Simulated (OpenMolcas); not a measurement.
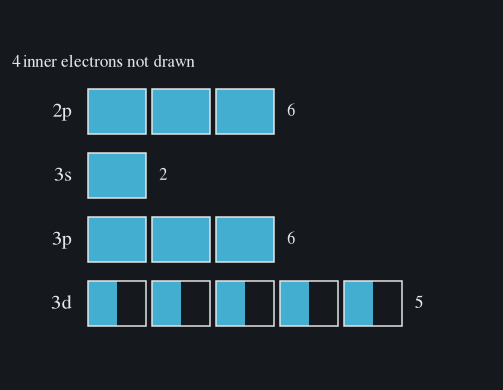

The outer shells of the leading configuration of the lowest level: a box for each of the 2l + 1 orbitals, shaded by the share of the shell that is filled, with the electron count at the right.

# Run report: Mn²⁺, multiconfigurational calculation (part 1 of 2)

- system: Mn²⁺, among 4 point charges of −2 e at 2.21 Å, tetrahedron (Td), whose field is part of the energies.
- method: state-averaged CASSCF, active space 5 electrons in the shell 3d, basis ANO-RCC-VDZP, DKH2 scalar Hamiltonian, spin-orbit coupling by RASSI with atomic mean-field integrals (OpenMolcas)

**Input file**
```
&GATEWAY
Coord
1

Mn 0.0 0.0 0.0
Basis=ANO-RCC-VDZP
Group=NoSym
NoMove
AngMom=0.0 0.0 0.0
AMFI
XField
4 Angstrom 0
1.275944 1.275944 1.275944 -2.000000
1.275944 -1.275944 -1.275944 -2.000000
-1.275944 1.275944 -1.275944 -2.000000
-1.275944 -1.275944 1.275944 -2.000000
&SEWARD
&RASSCF
FileOrb=start.orb
Symmetry=1
Spin=6
nActEl=5 0 0
Inactive=9
Ras2=5
CIRoot=1 1 1
SDav=1
CIMx=300
Iter=120 100
PrWF=0.3
OrbListing=Nothing
MaxOrb=0
>>> COPY $Project.JobIph JOB001
&RASSCF
FileOrb=start.orb
Symmetry=1
Spin=4
nActEl=5 0 0
Inactive=9
Ras2=5
CIRoot=24 24 1
SDav=24
CIMx=300
Iter=120 100
PrWF=0.3
OrbListing=Nothing
MaxOrb=0
>>> COPY $Project.JobIph JOB002
&RASSCF
FileOrb=start.orb
Symmetry=1
Spin=2
nActEl=5 0 0
Inactive=9
Ras2=5
CIRoot=75 75 1
SDav=75
CIMx=300
Iter=120 100
PrWF=0.3
OrbListing=Nothing
MaxOrb=0
>>> COPY $Project.JobIph JOB003
&RASSI
NrOfJobIphs=3 1 24 75
1
1 2 3 4 5 6 7 8 9 10 11 12 13 14 15 16 17 18 19 20 21 22 23 24
1 2 3 4 5 6 7 8 9 10 11 12 13 14 15 16 17 18 19 20 21 22 23 24 25 26 27
28 29 30 31 32 33 34 35 36 37 38 39 40 41 42 43 44 45 46 47 48 49 50 51
52 53 54 55 56 57 58 59 60 61 62 63 64 65 66 67 68 69 70 71 72 73 74 75
IphNames
JOB001
JOB002
JOB003
EJob
SpinOrbit
DIPRint=1.0
SOCoupling=1000.0
Subsets=2
Property=9
'ANGMOM' 1 'ANGMOM' 2 'ANGMOM' 3 'MLTPL  1' 1 'MLTPL  1' 2 'MLTPL  1' 3
'AMFI' 1 'AMFI' 2 'AMFI' 3
SOProperty=3
'ANGMOM' 1 'ANGMOM' 2 'ANGMOM' 3
```

The file start.orb holds starting orbitals from an earlier step. A driver script formed the levels outside the program, from RASSI's spin-orbit matrix and the active-space energies, averaged over the components of each term or state.

Hardware: 1 CPU thread, shared host.

**Output (extracts)**
```
--- SEWARD ---
Basis set label: MN.ANO-RCC...5S4P2D1F.

      Electronic valence basis set:
      ------------------
      Associated Effective Charge  25.000000 au
      Associated Actual Charge     25.000000 au
      Nuclear Model: Point charge

      Shell  nPrim  nBasis  Cartesian Spherical Contaminant
         s      21       5        X
         p      15       4        X
         d      10       2                 X
         f       6       1                 X
                  Relativistic Douglas-Kroll-Hess integrals:
                    - DKH order of Hamiltonian: 2
                    - DKH order of Properties : 0
                  Atomic mean-field integrals
--- RASSCF ---
Wave function specifications:
      -----------------------------

      Number of closed shell electrons          18
      Number of electrons in active shells       5
      Max number of holes in RAS1 space          0
      Max nr of electrons in RAS3 space          0
      Number of inactive orbitals                9
      Number of active orbitals                  5
      Number of secondary orbitals              20
      Spin quantum number                      2.5
      State symmetry                             1
Orbital specifications:
      -----------------------

      Symmetry species                           1
                                                 a
      Frozen orbitals                            0
      Inactive orbitals                          9
      Active orbitals                            5
      RAS1 orbitals                              0
      RAS2 orbitals                              5
      RAS3 orbitals                              0
      Secondary orbitals                        20
      Deleted orbitals                           0
      Number of basis functions                 34
      Number of CSFs                             1
      Number of root(s) required                 1
      Iter CI   SX   CI       RASSCF       Energy    max ROT     max BLB   max BLB  Level Ln srch  Step   QN
          iter iter root      energy       change     param      element    value   shift minimum  type update
 Nr of preliminary CI iterations:   1
      Total energies have been shifted. Add                -1000.00 au
        1   1    6    1  -160.40998882    0.00E+00  -6.46E-02   11  24 1  1.03E-01*  0.23   0.00    SX    NO
        2   1    7    1  -160.43299134   -2.30E-02* -2.64E-02    8  21 1  1.04E-01*  0.35   0.00    SX    NO
        3   1    7    1  -160.43774555   -4.75E-03* -1.54E-02    9  22 1 -4.43E-02*  0.28   0.00    SX    NO
        4   1    6    1  -160.43888022   -1.13E-03*  8.31E-03    8  21 1  2.70E-02*  0.32   0.00    SX    NO
        5   1    6    1  -160.43924358   -3.63E-04*  3.01E-03    9  22 1 -1.47E-02*  0.30   0.65    QN   YES
        6   1    5    1  -160.43939905   -1.55E-04*  2.79E-04   13  21 1 -2.91E-04*  0.31   1.01    QN   YES
        7   1    5    1  -160.43939951   -4.54E-07*  1.47E-04   10  22 1 -1.03E-04*  0.31   1.53    LS   YES
        8   1    5    1  -160.43939957   -6.14E-08* -2.82E-05    9  22 1  8.40E-05   0.31   1.00    QN   YES
        9   1    4    1  -160.43939958   -8.69E-09   5.26E-06    9  10 1  7.54E-06   0.31   1.11    QN   YES
      Convergence after  9 iterations
       10   1    4    1  -160.43939958   -2.67E-10   5.26E-06   12  25 1  2.08E-06   0.31   1.11    QN   YES
      Natural orbitals and occupation numbers for root  1
      sym 1:   1.000000   1.000000   1.000000   1.000000   1.000000
::    RASSCF root number  1 Total energy:  -1160.43939958
--- RASSCF ---
Wave function specifications:
      -----------------------------

      Number of closed shell electrons          18
      Number of electrons in active shells       5
      Max number of holes in RAS1 space          0
      Max nr of electrons in RAS3 space          0
      Number of inactive orbitals                9
      Number of active orbitals                  5
      Number of secondary orbitals              20
      Spin quantum number                      1.5
      State symmetry                             1
Orbital specifications:
      -----------------------

      Symmetry species                           1
                                                 a
      Frozen orbitals                            0
      Inactive orbitals                          9
      Active orbitals                            5
      RAS1 orbitals                              0
      RAS2 orbitals                              5
      RAS3 orbitals                              0
      Secondary orbitals                        20
      Deleted orbitals                           0
      Number of basis functions                 34
      Number of CSFs                            24
      Number of root(s) required                24
      Iter CI   SX   CI       RASSCF       Energy    max ROT     max BLB   max BLB  Level Ln srch  Step   QN
          iter iter root      energy       change     param      element    value   shift minimum  type update
 Nr of preliminary CI iterations:   1
      Total energies have been shifted. Add                -1000.00 au
        1   1    6    0  -160.25524452    0.00E+00  -1.59E-02   11  24 1 -2.29E-02*  0.31   0.00    SX    NO
        2   1    6    0  -160.25659480   -1.35E-03*  4.97E-03    9  22 1 -2.13E-02*  0.28   0.00    SX    NO
        3   1    6    0  -160.25681816   -2.23E-04* -3.90E-03    9  22 1  7.35E-03*  0.29   0.00    SX    NO
        4   1    6    0  -160.25688137   -6.32E-05* -2.07E-03    9  22 1 -5.57E-03*  0.28   0.00    SX    NO
        5   1    6    0  -160.25690160   -2.02E-05*  7.88E-04    9  22 1  2.94E-03*  0.29   0.63    QN   YES
        6   1    5    0  -160.25691217   -1.06E-05*  4.99E-05   10  23 1 -3.53E-05   0.28   1.01    QN   YES
        7   1    4    0  -160.25691219   -1.37E-08*  2.72E-05    9  22 1 -1.61E-05   0.28   1.46    QN   YES
        8   1    3    0  -160.25691219   -1.77E-09   1.31E-06   12  25 1  1.76E-06   0.28   1.02    QN   YES
      Convergence after  8 iterations
        9   1    3    0  -160.25691219   -1.36E-11   1.31E-06    9  22 1  5.07E-07   0.28   1.02    QN   YES
      Natural orbitals and occupation numbers for root  1
      sym 1:   0.933591   1.351541   0.991093   0.653769   1.070006
      Natural orbitals and occupation numbers for root  2
      sym 1:   0.655336   0.993146   1.072857   0.929786   1.348876
      Natural orbitals and occupation numbers for root  3
      sym 1:   1.379726   0.991586   0.622941   0.965038   1.040710
::    RASSCF root number  1 Total energy:  -1160.29648646
::    RASSCF root number  2 Total energy:  -1160.29648646
::    RASSCF root number  3 Total energy:  -1160.29648646
::    RASSCF root number  4 Total energy:  -1160.29544083
::    RASSCF root number  5 Total energy:  -1160.29544083
::    RASSCF root number  6 Total energy:  -1160.29544083
::    RASSCF root number  7 Total energy:  -1160.29541695
::    RASSCF root number  8 Total energy:  -1160.29510381
::    RASSCF root number  9 Total energy:  -1160.29510381
::    RASSCF root number 10 Total energy:  -1160.27199617
::    RASSCF root number 11 Total energy:  -1160.27199617
::    RASSCF root number 12 Total energy:  -1160.27199617
::    RASSCF root number 13 Total energy:  -1160.26066047
::    RASSCF root number 14 Total energy:  -1160.26066047
::    RASSCF root number 15 Total energy:  -1160.26066047
::    RASSCF root number 16 Total energy:  -1160.26014125
::    RASSCF root number 17 Total energy:  -1160.26014125
::    RASSCF root number 18 Total energy:  -1160.19898808
::    RASSCF root number 19 Total energy:  -1160.19793168
::    RASSCF root number 20 Total energy:  -1160.19793168
::    RASSCF root number 21 Total energy:  -1160.19793168
::    RASSCF root number 22 Total energy:  -1160.19781687
::    RASSCF root number 23 Total energy:  -1160.19781687
::    RASSCF root number 24 Total energy:  -1160.19781687
--- RASSCF ---
Wave function specifications:
      -----------------------------

      Number of closed shell electrons          18
      Number of electrons in active shells       5
      Max number of holes in RAS1 space          0
      Max nr of electrons in RAS3 space          0
      Number of inactive orbitals                9
      Number of active orbitals                  5
      Number of secondary orbitals              20
      Spin quantum number                      0.5
      State symmetry                             1
Orbital specifications:
      -----------------------

      Symmetry species                           1
                                                 a
      Frozen orbitals                            0
      Inactive orbitals                          9
      Active orbitals                            5
      RAS1 orbitals                              0
      RAS2 orbitals                              5
      RAS3 orbitals                              0
      Secondary orbitals                        20
      Deleted orbitals                           0
      Number of basis functions                 34
      Number of CSFs                            75
      Number of root(s) required                75
      Iter CI   SX   CI       RASSCF       Energy    max ROT     max BLB   max BLB  Level Ln srch  Step   QN
          iter iter root      energy       change     param      element    value   shift minimum  type update
 Nr of preliminary CI iterations:   1
      Total energies have been shifted. Add                -1000.00 au
        1   1    6    0  -160.14841328    0.00E+00  -9.47E-03   10  23 1 -1.36E-02*  0.28   0.00    SX    NO
        2   1    6    0  -160.14888117   -4.68E-04*  3.23E-03    9  22 1 -1.60E-02*  0.27   0.00    SX    NO
        3   1    6    0  -160.14896344   -8.23E-05*  2.50E-03    9  22 1  5.94E-03*  0.28   0.00    SX    NO
        4   1    6    0  -160.14898847   -2.50E-05*  1.40E-03    9  22 1 -4.49E-03*  0.27   0.00    SX    NO
        5   1    6    0  -160.14899711   -8.63E-06*  5.37E-04    9  22 1  2.49E-03*  0.27   0.62    QN   YES
        6   1    4    0  -160.14900206   -4.95E-06*  3.64E-05    9  22 1 -2.61E-05   0.27   1.01    QN   YES
        7   1    4    0  -160.14900206   -5.74E-09   2.14E-05    9  22 1 -1.16E-05   0.27   1.52    QN   YES
      Convergence after  7 iterations
        8   1    4    0  -160.14900207   -8.64E-10   2.14E-05    9  22 1  1.15E-06   0.27   1.52    QN   YES
      Natural orbitals and occupation numbers for root  1
      sym 1:   0.782951   1.207368   0.958614   0.783304   1.267763
      Natural orbitals and occupation numbers for root  2
      sym 1:   0.780608   1.267288   0.781844   0.960930   1.209330
      Natural orbitals and occupation numbers for root  3
      sym 1:   0.961763   1.267126   0.781110   0.779979   1.210021
::    RASSCF root number  1 Total energy:  -1160.23577204
::    RASSCF root number  2 Total energy:  -1160.23577204
::    RASSCF root number  3 Total energy:  -1160.23577204
::    RASSCF root number  4 Total energy:  -1160.23528143
::    RASSCF root number  5 Total energy:  -1160.23522375
::    RASSCF root number  6 Total energy:  -1160.23522375
::    RASSCF root number  7 Total energy:  -1160.23522375
::    RASSCF root number  8 Total energy:  -1160.23461326
::    RASSCF root number  9 Total energy:  -1160.23461326
::    RASSCF root number 10 Total energy:  -1160.23461326
::    RASSCF root number 11 Total energy:  -1160.23457967
::    RASSCF root number 12 Total energy:  -1160.23433968
::    RASSCF root number 13 Total energy:  -1160.23433968
::    RASSCF root number 14 Total energy:  -1160.21079290
::    RASSCF root number 15 Total energy:  -1160.21079290
::    RASSCF root number 16 Total energy:  -1160.21079290
::    RASSCF root number 17 Total energy:  -1160.20700573
::    RASSCF root number 18 Total energy:  -1160.20700573
::    RASSCF root number 19 Total energy:  -1160.20277496
::    RASSCF root number 20 Total energy:  -1160.20277496
::    RASSCF root number 21 Total energy:  -1160.20277496
::    RASSCF root number 22 Total energy:  -1160.20244813
::    RASSCF root number 23 Total energy:  -1160.19998645
::    RASSCF root number 24 Total energy:  -1160.19998645
::    RASSCF root number 25 Total energy:  -1160.19998645
::    RASSCF root number 26 Total energy:  -1160.18824889
::    RASSCF root number 27 Total energy:  -1160.18824889
::    RASSCF root number 28 Total energy:  -1160.18824889
::    RASSCF root number 29 Total energy:  -1160.18760541
::    RASSCF root number 30 Total energy:  -1160.18760541
```

(Continued in part 2.) Outcome of the run: converged.

The OpenMolcas run behind this took 27 s of wall time on one thread (processor not recorded).
